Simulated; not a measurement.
# HfBiO: one candidate of a structure search, part 3 of 3

The task: take a trial cell of HfBiO to zero force and stress.

DFT PBE, scalar-relativistic, plane waves, PAW. The steps go on from the part before.

## Step 5: Final relaxation

The end of the coarse run is made exact in the group found at a tolerance of 0.06 Å and reduced to its primitive cell.

Contents of input.yaml:

```yaml
crystal:
  lattice:
    - [4.6134549861, 0.0, 0.0]
    - [-2.3067274931, 3.9953692172, 0.0]
    - [0.0, 0.0, 3.0802079435]
  atoms:
    - { symbol: Hf, position: [0.6666666667, 0.3333333333, 0.5] }
    - { symbol: Bi, position: [0.3333333333, 0.6666666667, 0.0] }
    - { symbol: O, position: [0.0, 0.0, 0.0] }
basis:
  ecutwfc: 420
kpoints:
  mp_grid: { grid: [12, 12, 16] }
hamiltonian:
  xc: pbe
scf:
  occupations: { method: gaussian, width: 0.1 }
output:
  forces: true
  stress: true
  eigenvalues: true
  write_density: true
  write_potential: true
  elf: true
  volumetric_format: npy
relax:
  adjacent_minimum: "off"
  f_tol: 0.01
  max_steps: 80
  cell: { stress_tol: 0.05 }
```

Command:

```sh
$ dft run input.yaml --threads 1 --pin off --max-ram 2048MiB --backend cpu --events-out ev --progress --plain --runs-dir out
```

The log of the run:

```text
Warning: RAYON_NUM_THREADS=1 ignored (pool sized by the plan → 1); use --threads N
Engine: dft, aarch64-unknown-linux-gnu
Pseudopotentials: kind: paw
Pseudopotential: Hf, paw, valence charge 26, recommended cutoff 420 eV (normal), Hf.paw
Pseudopotential: Bi, paw, valence charge 15, recommended cutoff 420 eV (normal), Bi.paw
Pseudopotential: O, paw, valence charge 6, recommended cutoff 420 eV (normal), O.paw
Functional definition: PBE
  parameter kappa = 0.804
  parameter beta = 0.06672455060314922
  exchange = pbe_x(kappa = kappa, mu = beta*pi^2/3)
  correlation = pbe_c(beta = beta)
Crystal: 3 atoms, lattice volume = 56.776 Å³
Basis set: ecut = 420 eV, 1097 PW (Γ), exchange–correlation on 64×64×48 points (8 copies of the dense FFT grid, shifted against one another)
Bands: 29, of which v1, the nominal top of the filled ones, is band 24 counted from 1 (23 counted from 0)
Symmetry: 12 space group operations
Space group: P-6m2 (ITA 187), of the structure as read, at distance tolerance 3.8e-5 Å
k-points: 171 of 2304 (time reversal used)
Non-local potential: Hf, projectors of the file, l = 0: 3, l = 1: 2, l = 2: 2, l = 3: 3
Non-local potential: Bi, projectors of the file, l = 0: 2, l = 1: 2, l = 2: 2, l = 3: 2
Non-local potential: O, projectors of the file, l = 0: 2, l = 1: 2, l = 2: 1
PAW form: soft (Blöchl's): semilocal exchange-correlation on the pseudo side does not see the compensation charge
PAW one-centre angular grid: Hf, 590 points (default); XC on 64 Gauss nodes
PAW one-centre angular grid: Bi, 590 points (default); XC on 64 Gauss nodes
PAW one-centre angular grid: O, 110 points (default); XC on 64 Gauss nodes
Initial density: superposition of atomic densities (neutral atoms: chi_scale 0, normalization atom), corrected by the library's trained network
Initial wavefunctions: pseudopotential atomic-orbital guess
Functional: x = pbe(κ = 0.804, μ = 0.2195149727645171), c = pbe(β = 0.06672455060314922)
SCF iter   1: F=—  HF=-28682.771141 eV  |F-HF|=—  |Δ(HF+E_count)|=         —  Δρ=9.63e-3  dr2=8.10e-2  ethr=1.77e-3  ⟨swp⟩=5.1  Hψ=17406  notcnv=0
preconditioner: auto → Kerker (q_TF=auto, 2.644 Å⁻¹)  [metal: Δε(μ)=0.018 eV  Ē_g=17.706 eV  σ=0.100 eV  W_gap=0.10  n_scr=20 (ndim 8)  ℏωp=33.1 eV  f_vac=0.000  D(μ)=2.03/eV (n_scr^D=8)]
SCF iter   2: F=—  HF=-28682.762884 eV  |F-HF|=—  |Δ(HF+E_count)|=   8.26e-3  Δρ=5.18e-3  dr2=2.84e-2  ethr=1.72e-4  ⟨swp⟩=1.0  Hψ=6328  notcnv=0
SCF iter   3: F=—  HF=-28682.757436 eV  |F-HF|=—  |Δ(HF+E_count)|=   5.45e-3  Δρ=1.06e-3  dr2=1.49e-3  ethr=6.04e-5  ⟨swp⟩=1.8  Hψ=5044  notcnv=0
SCF iter   4: F=—  HF=-28682.757225 eV  |F-HF|=—  |Δ(HF+E_count)|=   2.11e-4  Δρ=5.14e-4  dr2=2.36e-4  ethr=3.17e-6  ⟨swp⟩=2.3  Hψ=7273  notcnv=0
SCF iter   5: F=—  HF=-28682.757029 eV  |F-HF|=—  |Δ(HF+E_count)|=   1.96e-4  Δρ=3.41e-4  dr2=7.30e-5  ethr=5.03e-7  ⟨swp⟩=2.0  Hψ=8816  notcnv=0
SCF iter   6: F=—  HF=-28682.757030 eV  |F-HF|=—  |Δ(HF+E_count)|=   8.63e-7  Δρ=8.76e-5  dr2=5.87e-6  ethr=1.55e-7  ⟨swp⟩=2.0  Hψ=7073  notcnv=0
SCF iter   7: F=—  HF=-28682.757033 eV  |F-HF|=—  |Δ(HF+E_count)|=   2.61e-6  Δρ=2.21e-5  dr2=2.59e-7  ethr=1.25e-8  ⟨swp⟩=2.0  Hψ=7198  notcnv=0
SCF iter   8: F=-28682.757033 eV  HF=-28682.757033 eV  |F-HF|=2.86e-9  |Δ(HF+E_count)|=   1.54e-7  Δρ=4.79e-6  dr2=1.46e-8  ethr=2.13e-10  ⟨swp⟩=13.5  Hψ=37170  notcnv=0
SCF 1 converged in 8 iterations: F = -28682.757033 eV  dr2 = 1.46e-8
  Residual-converged pass: ⟨swp⟩=1.0  Hψ=5649  notcnv=0  max |occ|·‖R‖ = 7.1e-9 eV (tolerance 1.0e-8 eV)  dr2=1.46e-8  dr2_onsite=6.81e-9  max |Δocc| = 2.9e-10
relax step   1: F+E_penalty+E_count = -28682.75703271 eV  Δ(F+E_penalty+E_count) = +0.000e0 eV  max|allowed force component| = 4.934e-17 eV/Å  Δτ_max = 0.0000 Å  P = +0.126 GPa  Ω = 56.776 Å³  (8 SCF iters, dr2 threshold 1.00e-7 eV, accepted)
Crystal: 3 atoms, lattice volume = 57.338 Å³
Basis set: ecut = 420 eV, 1145 PW (Γ), exchange–correlation on 64×64×48 points (8 copies of the dense FFT grid, shifted against one another)
Initial density: handed on by an earlier stage of this run
Initial wavefunctions: those handed on with the density
iter 1 solved again at ethr=1.01e-4 eV; its pass at ethr=3.10e-3 eV (dr2=4.76e-2 eV) is discarded
SCF iter   1: F=—  HF=-28682.769618 eV  |F-HF|=—  |Δ(HF+E_count)|=         —  Δρ=7.27e-3  dr2=4.83e-2  ethr=1.01e-4  ⟨swp⟩=1.1  Hψ=25841  notcnv=0
preconditioner: auto → Kerker (q_TF=auto, 2.639 Å⁻¹)  [metal: Δε(μ)=0.002 eV  Ē_g=17.689 eV  σ=0.100 eV  W_gap=0.01  n_scr=20 (ndim 8)  ℏωp=32.9 eV  f_vac=0.000  D(μ)=2.25/eV (n_scr^D=20)]
SCF iter   2: F=—  HF=-28682.763159 eV  |F-HF|=—  |Δ(HF+E_count)|=   6.46e-3  Δρ=3.81e-3  dr2=1.62e-2  ethr=1.01e-4  ⟨swp⟩=1.0  Hψ=4959  notcnv=0
SCF iter   3: F=—  HF=-28682.759684 eV  |F-HF|=—  |Δ(HF+E_count)|=   3.48e-3  Δρ=6.19e-4  dr2=4.32e-4  ethr=3.44e-5  ⟨swp⟩=2.1  Hψ=5549  notcnv=0
SCF iter   4: F=—  HF=-28682.759519 eV  |F-HF|=—  |Δ(HF+E_count)|=   1.65e-4  Δρ=3.97e-4  dr2=1.43e-4  ethr=9.19e-7  ⟨swp⟩=2.0  Hψ=9013  notcnv=0
SCF iter   5: F=—  HF=-28682.759404 eV  |F-HF|=—  |Δ(HF+E_count)|=   1.15e-4  Δρ=1.66e-4  dr2=1.50e-5  ethr=3.03e-7  ⟨swp⟩=2.0  Hψ=8985  notcnv=0
SCF iter   6: F=—  HF=-28682.759401 eV  |F-HF|=—  |Δ(HF+E_count)|=   3.44e-6  Δρ=4.44e-5  dr2=1.44e-6  ethr=3.20e-8  ⟨swp⟩=2.0  Hψ=8891  notcnv=0
SCF iter   7: F=—  HF=-28682.759401 eV  |F-HF|=—  |Δ(HF+E_count)|=   2.69e-7  Δρ=1.56e-5  dr2=1.87e-7  ethr=6.38e-10  ⟨swp⟩=11.8  Hψ=44277  notcnv=0
SCF iter   8: F=-28682.759401 eV  HF=-28682.759401 eV  |F-HF|=2.17e-8  |Δ(HF+E_count)|=   1.30e-8  Δρ=4.66e-6  dr2=2.59e-8  ethr=3.98e-10  ⟨swp⟩=9.8  Hψ=37348  notcnv=0
SCF 2 converged in 8 iterations: F = -28682.759401 eV  dr2 = 2.59e-8
relax step   2: F+E_penalty+E_count = -28682.75940102 eV  Δ(F+E_penalty+E_count) = -2.368e-3 eV  max|allowed force component| = 6.168e-17 eV/Å  Δτ_max = 0.0000 Å  P = -0.633 GPa  Ω = 57.338 Å³  energy of the carried Pulay correction = -1.224e-3 eV  (8 SCF iters, dr2 threshold 3.00e-7 eV, accepted)
Crystal: 3 atoms, lattice volume = 56.708 Å³
Basis set: ecut = 420 eV, 1121 PW (Γ), exchange–correlation on 64×64×48 points (8 copies of the dense FFT grid, shifted against one another)
iter 1 solved again at ethr=4.23e-5 eV; its pass at ethr=3.10e-3 eV (dr2=1.99e-2 eV) is discarded
SCF iter   1: F=—  HF=-28682.771888 eV  |F-HF|=—  |Δ(HF+E_count)|=         —  Δρ=4.37e-3  dr2=2.00e-2  ethr=4.23e-5  ⟨swp⟩=1.0  Hψ=26452  notcnv=0
preconditioner: auto → Kerker (q_TF=auto, 2.644 Å⁻¹)  [metal: Δε(μ)=0.011 eV  Ē_g=17.698 eV  σ=0.100 eV  W_gap=0.06  n_scr=20 (ndim 8)  ℏωp=33.1 eV  f_vac=0.000  D(μ)=2.17/eV (n_scr^D=20)]
SCF iter   2: F=—  HF=-28682.769652 eV  |F-HF|=—  |Δ(HF+E_count)|=   2.24e-3  Δρ=2.30e-3  dr2=6.85e-3  ethr=4.23e-5  ⟨swp⟩=1.0  Hψ=4959  notcnv=0
SCF iter   3: F=—  HF=-28682.768327 eV  |F-HF|=—  |Δ(HF+E_count)|=   1.33e-3  Δρ=3.48e-4  dr2=1.65e-4  ethr=1.46e-5  ⟨swp⟩=1.9  Hψ=5213  notcnv=0
SCF iter   4: F=—  HF=-28682.768322 eV  |F-HF|=—  |Δ(HF+E_count)|=   5.11e-6  Δρ=2.06e-4  dr2=2.07e-5  ethr=3.51e-7  ⟨swp⟩=2.0  Hψ=8988  notcnv=0
SCF iter   5: F=—  HF=-28682.768297 eV  |F-HF|=—  |Δ(HF+E_count)|=   2.44e-5  Δρ=9.21e-5  dr2=7.03e-6  ethr=4.41e-8  ⟨swp⟩=2.0  Hψ=8924  notcnv=0
SCF iter   6: F=—  HF=-28682.768297 eV  |F-HF|=—  |Δ(HF+E_count)|=   5.64e-7  Δρ=2.65e-5  dr2=8.50e-7  ethr=1.50e-8  ⟨swp⟩=2.7  Hψ=9193  notcnv=0
SCF iter   7: F=-28682.768297 eV  HF=-28682.768297 eV  |F-HF|=5.37e-8  |Δ(HF+E_count)|=   2.14e-8  Δρ=8.64e-6  dr2=8.92e-8  ethr=6.38e-10  ⟨swp⟩=9.9  Hψ=36018  notcnv=0
SCF 3 converged in 7 iterations: F = -28682.768297 eV  dr2 = 8.92e-8
relax step   3: F+E_penalty+E_count = -28682.76829673 eV  Δ(F+E_penalty+E_count) = -8.896e-3 eV  max|allowed force component| = 2.035e-16 eV/Å  Δτ_max = 0.0000 Å  P = +0.354 GPa  Ω = 56.708 Å³  energy of the carried Pulay correction = -1.134e-4 eV  (7 SCF iters, dr2 threshold 3.00e-7 eV, accepted)
[... 10 lines left out ...]
relax step   4: F+E_penalty+E_count = -28682.76805077 eV  Δ(F+E_penalty+E_count) = +2.460e-4 eV  max|allowed force component| = 1.542e-16 eV/Å  Δτ_max = 0.0000 Å  P = -0.258 GPa  Ω = 57.026 Å³  energy of the carried Pulay correction = -5.734e-4 eV  (6 SCF iters, dr2 threshold 3.00e-7 eV, accepted)
[... 11 lines left out ...]
relax step   5: F+E_penalty+E_count = -28682.76836830 eV  Δ(F+E_penalty+E_count) = -3.175e-4 eV  max|allowed force component| = 1.172e-16 eV/Å  Δτ_max = 0.0000 Å  P = -0.019 GPa  Ω = 56.899 Å³  energy of the carried Pulay correction = -3.834e-4 eV  (6 SCF iters, dr2 threshold 2.27e-7 eV, accepted)
[... 11 lines left out ...]
relax step   6: F+E_penalty+E_count = -28682.76909678 eV  Δ(F+E_penalty+E_count) = -7.285e-4 eV  max|allowed force component| = 1.665e-16 eV/Å  Δτ_max = 0.0000 Å  P = -0.005 GPa  Ω = 56.899 Å³  stress off target by 6.94e-2 GPa  SCF on the basis re-selected at this cell (its energy is not comparable with the rows above)  (7 SCF iters)
[... 11 lines left out ...]
relax step   7: F+E_penalty+E_count = -28682.76910597 eV  Δ(F+E_penalty+E_count) = -9.194e-6 eV  max|allowed force component| = 9.869e-17 eV/Å  Δτ_max = 0.0000 Å  P = +0.003 GPa  Ω = 56.899 Å³  energy of the carried Pulay correction = -6.377e-6 eV  (6 SCF iters, dr2 threshold 1.20e-8 eV, accepted)
iter 1 solved again at ethr=3.08e-8 eV; its pass at ethr=3.10e-3 eV (dr2=1.45e-5 eV) is discarded
SCF iter   1: F=—  HF=-28682.769104 eV  |F-HF|=—  |Δ(HF+E_count)|=         —  Δρ=3.46e-6  dr2=1.68e-9  ethr=3.08e-8  ⟨swp⟩=4.1  Hψ=33776  notcnv=0
preconditioner: auto → Kerker (q_TF=auto, 2.643 Å⁻¹)  [metal: Δε(μ)=0.015 eV  Ē_g=17.699 eV  σ=0.100 eV  W_gap=0.08  n_scr=20 (ndim 8)  ℏωp=33.0 eV  f_vac=0.000  D(μ)=2.30/eV (n_scr^D=20)]
SCF iter   2: F=—  HF=-28682.769104 eV  |F-HF|=—  |Δ(HF+E_count)|=   5.00e-7  Δρ=1.76e-6  dr2=4.70e-10  ethr=3.58e-12  ⟨swp⟩=3.2  Hψ=12993  notcnv=0
SCF iter   3: F=—  HF=-28682.769104 eV  |F-HF|=—  |Δ(HF+E_count)|=  7.79e-10  Δρ=7.81e-7  dr2=1.66e-10  ethr=1.00e-12  ⟨swp⟩=2.0  Hψ=7188  notcnv=0
iter 4 did not close the SCF: its close was put off for the readings that it lacked (scf_convergence_deferred on its scf_iter line)
SCF iter   4: F=-28682.769104 eV  HF=-28682.769104 eV  |F-HF|=3.27e-11  |Δ(HF+E_count)|=  1.86e-10  Δρ=1.64e-7  dr2=2.38e-11  ethr=1.00e-12  ⟨swp⟩=2.6  Hψ=7510  notcnv=0
iter 5 did not close the SCF: its close was put off for the readings that it lacked (scf_convergence_deferred on its scf_iter line)
SCF iter   5: F=-28682.769104 eV  HF=-28682.769104 eV  |F-HF|=1.46e-11  |Δ(HF+E_count)|=  3.64e-12  Δρ=8.67e-8  dr2=6.53e-12  ethr=1.00e-12  ⟨swp⟩=1.0  Hψ=4959  notcnv=0
iter 6 did not close the SCF: its close was put off for the readings that it lacked (scf_convergence_deferred on its scf_iter line)
SCF iter   6: F=-28682.769104 eV  HF=-28682.769104 eV  |F-HF|=1.46e-11  |Δ(HF+E_count)|=  7.28e-12  Δρ=2.02e-8  dr2=3.44e-13  ethr=1.00e-12  ⟨swp⟩=1.0  Hψ=4959  notcnv=0
iter 7 did not close the SCF: its close was put off for the readings that it lacked (scf_convergence_deferred on its scf_iter line)
SCF iter   7: F=-28682.769104 eV  HF=-28682.769104 eV  |F-HF|=7.28e-12  |Δ(HF+E_count)|=    0.00e0  Δρ=7.55e-9  dr2=5.07e-14  ethr=1.00e-12  ⟨swp⟩=1.0  Hψ=4959  notcnv=0
SCF iter   8: F=-28682.769104 eV  HF=-28682.769104 eV  |F-HF|=0.00e0  |Δ(HF+E_count)|=    0.00e0  Δρ=2.64e-9  dr2=5.52e-15  ethr=1.00e-12  ⟨swp⟩=3.3  Hψ=16145  notcnv=0
SCF 8 converged in 8 iterations: F = -28682.769104 eV  dr2 = 5.52e-15
relax step   8: F+E_penalty+E_count = -28682.76910361 eV  Δ(F+E_penalty+E_count) = +2.367e-6 eV  max|allowed force component| = 8.635e-17 eV/Å  Δτ_max = 0.0000 Å  P = +0.003 GPa  Ω = 56.899 Å³  stress off target by 9.63e-3 GPa  SCF on the basis re-selected at this cell (its energy is not comparable with the rows above)  (8 SCF iters)
basis re-selected at this cell: Δ(F+E_penalty+E_count) = +2.367e-6 eV, ΔP = +0.000 GPa vs the last step (what re-selecting the basis moved, of the pressure what is left beyond the Pulay correction that the steps carried, after the strain that the cell walked since its last selection, with what the two solves' SCF thresholds leave and, on support functions, any second-order correction that the steps lacked; it is no measure of the basis error at this ecutwfc). This SCF's stress stands 9.63e-3 GPa from its target on what of the cell is left free (relax.cell.stress_tol is 5.00e-2 GPa) and its largest allowed force component is 8.64e-17 eV/Å (relax.f_tol is 1.00e-2 eV/Å): within both
SCF converged after 8 iterations
Free energy (F): -28682.769104 eV
Harris-Foulkes:  -28682.769104 eV  (|F-HF|=0.00e0)
Internal energy: -28682.757610 eV  (E = F + TS)
E sigma→0 (E₀):  -28682.763357 eV
Entropy (-TS):   -0.011494 eV (-3.831 meV/atom)
Fermi energy:    15.239912 eV
--- Per-component energies (eV) ---
  E_band       = -87.752115
  E_kinetic    = 896.724666
  E_local      = -7322.518248  (includes V_loc(G=0)·N_el)
  E_nonlocal   = -636.881645
  E_hartree    = 3185.380677
  E_xc         = -523.243727
  E_vxc        = -502.461391  (∫ρ·V_xc dr)
  E_paw        = -17746.316474  (= ΣΔE_a)
  E_vpaw       = 1106.621288  (= ΣTr[D̂ρ^β])
  E_aug_tail   = 0.001859  (compensation charges beyond the density's cutoff)
  E_ewald      = -6535.904718
  E_smearing   = -0.011494  (= −TS)
  E_closure    = -0.000000  (closes the sum)
  Σ components = -28682.769104   (vs F -28682.769104, Δ=0.00e0)
--- Forces (eV/Å), atoms counted from 1 ---
  atom   1  Hf     0.00000000     0.00000000     0.00000000
  atom   2  Bi    -0.00000000    -0.00000000     0.00000000
  atom   3  O     -0.00000000    -0.00000000     0.00000000
  max |Σ_I F_I| component: 5.55e-17 eV/Å
--- Stress (GPa, compression-positive) ---
       -0.000762       0.000000       0.000000
        0.000000      -0.000762       0.000000
        0.000000       0.000000       0.009627
  P = ⅓ Tr σ = 0.0027 GPa (0.027 kbar)
--- Band table (eV; the first three rows and the last of 171) ---
  k-point 0: bands = ["-47.5937", "-16.3171", "-16.3171", "-15.8378", "-7.6133", "-7.3068", "-7.3068", "-7.2779", "-7.2779", "-2.1527", "2.3566", "2.3936", "2.4331", "2.4331", "2.4528", "2.4528", "2.5041", "3.6234", "10.8094", "10.8094", "13.4791", "13.7309", "14.3412", "14.3412", "17.8130", "18.2501", "18.2501", "19.1672", "19.1672"]
  k-point 1: bands = ["-47.5929", "-16.3153", "-16.3153", "-15.8553", "-7.5976", "-7.3123", "-7.3123", "-7.2778", "-7.2778", "-2.1365", "2.3587", "2.3936", "2.4326", "2.4326", "2.4539", "2.4539", "2.5021", "3.6739", "10.8530", "10.8530", "13.4965", "13.7020", "14.3106", "14.3106", "17.6858", "18.0388", "18.0388", "19.3621", "19.3621"]
  k-point 2: bands = ["-47.5906", "-16.3100", "-16.3100", "-15.9050", "-7.5527", "-7.3277", "-7.3277", "-7.2776", "-7.2776", "-2.0904", "2.3641", "2.3937", "2.4311", "2.4311", "2.4571", "2.4571", "2.4964", "3.8269", "10.9802", "10.9802", "13.1405", "14.0382", "14.2211", "14.2211", "17.2173", "17.6512", "17.6512", "19.7027", "19.7027"]
  k-point 170: bands = ["-47.5722", "-16.2774", "-16.2772", "-16.2737", "-7.4577", "-7.4385", "-7.2842", "-7.2559", "-7.1806", "-1.5910", "2.3923", "2.3936", "2.4120", "2.4259", "2.4590", "2.4822", "2.4828", "5.2374", "10.5639", "11.0164", "11.7871", "13.0947", "13.4836", "15.7471", "17.0797", "17.2369", "17.3312", "18.2860", "21.1310"]
--- Relaxed structure (6 steps of the walk, 6 accepted, 2 SCFs on fresh bases) ---
  F+E_penalty+E_count = -28682.76910361 eV   max|allowed force component| = 8.635e-17 eV/Å   (the final SCF, on the basis selected at the relaxed cell)
  cell:  # Å, volume = 56.8985 Å³
    - [4.569949021311002, 2.8595237864565994e-11, 0.0]
    - [-2.2849745106802652, 3.957691946440863, 0.0]
    - [0.0, 0.0, 3.145918841926763]
  atoms:
    - { symbol: Hf, position: [0.6666666666666667, 0.33333333333333337, 0.5] }
    - { symbol: Bi, position: [0.3333333333333333, 0.6666666666666666, 0.0] }
    - { symbol: O, position: [4.050652113757129e-35, 1.4595116421515852e-34, 0.0] }
```

Wall time 8.8 min (1 thread of Arm Neoverse N1, shared host); peak memory 0.57 GiB.

Relaxation path:

| step | energy from step 1 (eV/cell) | largest force component (eV/Å) | pressure (GPa) | volume (Å³) |
| --- | --- | --- | --- | --- |
| 1 | 0.0000 | 0.0000 | 0.13 | 56.78 |
| 2 | -0.0024 | 0.0000 | -0.63 | 57.34 |
| 3 | -0.0113 | 0.0000 | 0.35 | 56.71 |
| 4 | -0.0110 | 0.0000 | -0.26 | 57.03 |
| 5 | -0.0113 | 0.0000 | -0.02 | 56.90 |
| 6 | -0.0121 | 0.0000 | -0.01 | 56.90 |
| 7 | -0.0121 | 0.0000 | 0.00 | 56.90 |
| 8 | -0.0121 | 0.0000 | 0.00 | 56.90 |

Step 1 is the start. Steps 6, 8 each repeat the geometry before them on a plane-wave basis chosen anew, so the energy can jump there without any move.

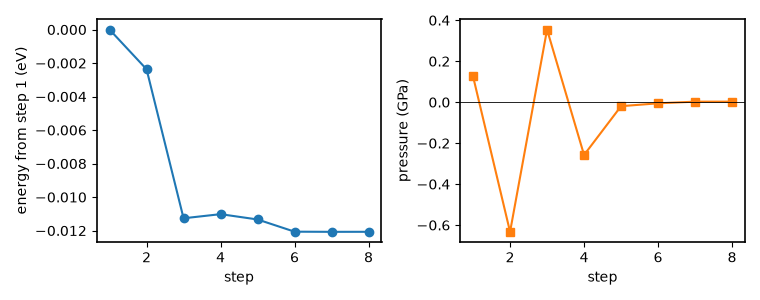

Energy and pressure along the relaxation.

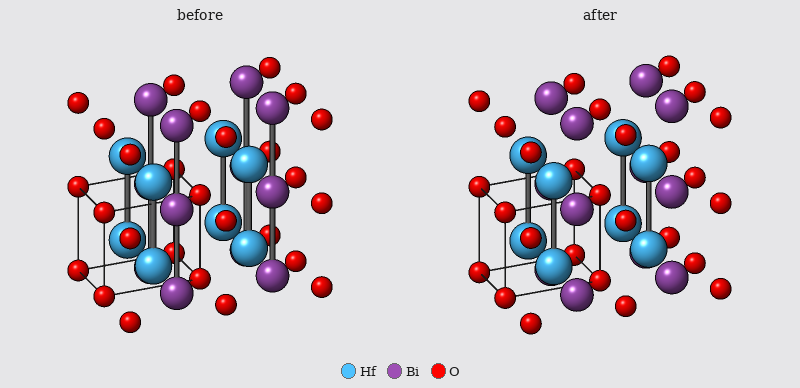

Before and after, at one scale. The change is too small to see at this scale.

|  | before | after | change |
| --- | --- | --- | --- |
| a (Å) | 4.613 | 4.570 | -0.9 % |
| b (Å) | 4.613 | 4.570 | -0.9 % |
| c (Å) | 3.080 | 3.146 | +2.1 % |
| volume (Å³/atom) | 18.93 | 18.97 | +0.2 % |
| shortest distance (Å) | 2.664 | 2.638 | -0.9 % |
| space group (0.01 Å) | P-6m2 | P-6m2 | same |

The run keeps the 12 symmetry operations of the start, so it could not have lowered the symmetry.

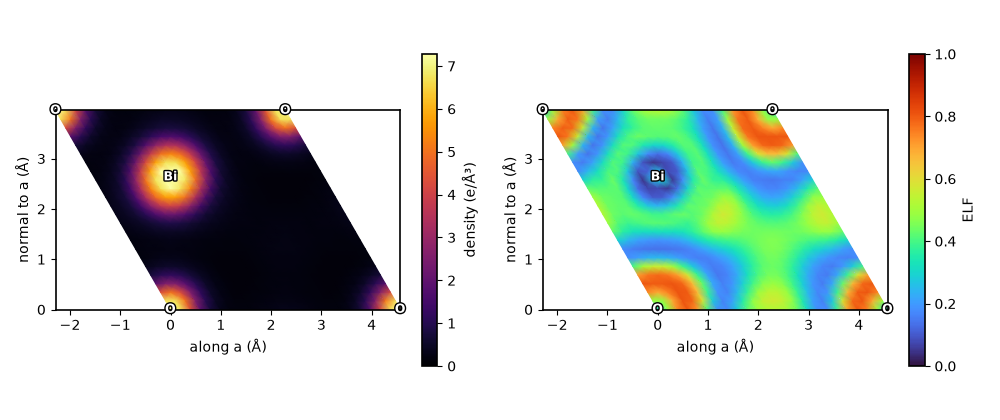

Density (left) and ELF (right) in a lattice plane of the grid's cell (edges 4.57 and 4.57 Å, at 0.000 of the third edge), which holds Bi and O. Only atoms in the plane are labelled. Both are smooth fields of the valence electrons: close to the nuclei they are not physical.

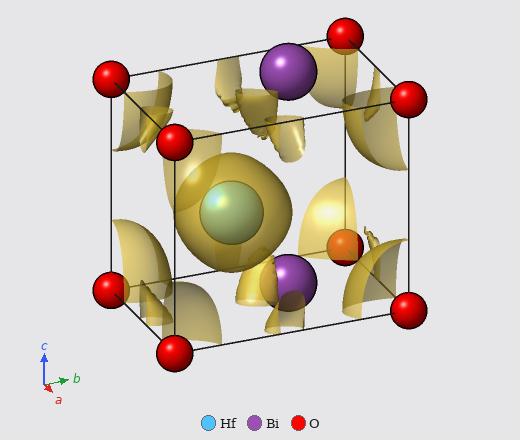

Surface of ELF = 0.51, drawn in one cell.

Outside the cores ELF peaks at 0.84 in the shell around O, 0.6 Å from O; 0.57 beside Bi, off the lines to its neighbours, 1.5 Å from Bi; 0.46 on the Hf–Hf line, 1.6 Å from Hf.

## Step 6: What came out

This closing draws on all 3 parts. Changes of volume or cell count from the first structure of part 1.

| quantity | value |
| --- | --- |
| symmetry at the end (tolerance 0.05 Å) | space group P-6m2 (No. 187) |
| conventional cell | a = 4.570 Å, b = 4.570 Å, c = 3.146 Å, α = 90.00°, β = 90.00°, γ = 120.00° |
| volume | 18.97 Å³/atom |
| energy over the elements (uncorrected; H, N, O, F and Cl as molecules) | +0.04 eV/atom |
| gap on the mesh | none (metal) |

The space group P-6m2 (No. 187) is kept, and the volume per atom shrinks by 10.4 % from the first guess. The formation energy of this structure is too near zero to say whether it is bound against the elements. No finished test with a distortion of lower symmetry is shown, so the end may be a saddle point. The runs treat Bi, Hf without spin-orbit coupling. The final runs have no spin polarisation, so no magnetic state was tried and one may lie lower.
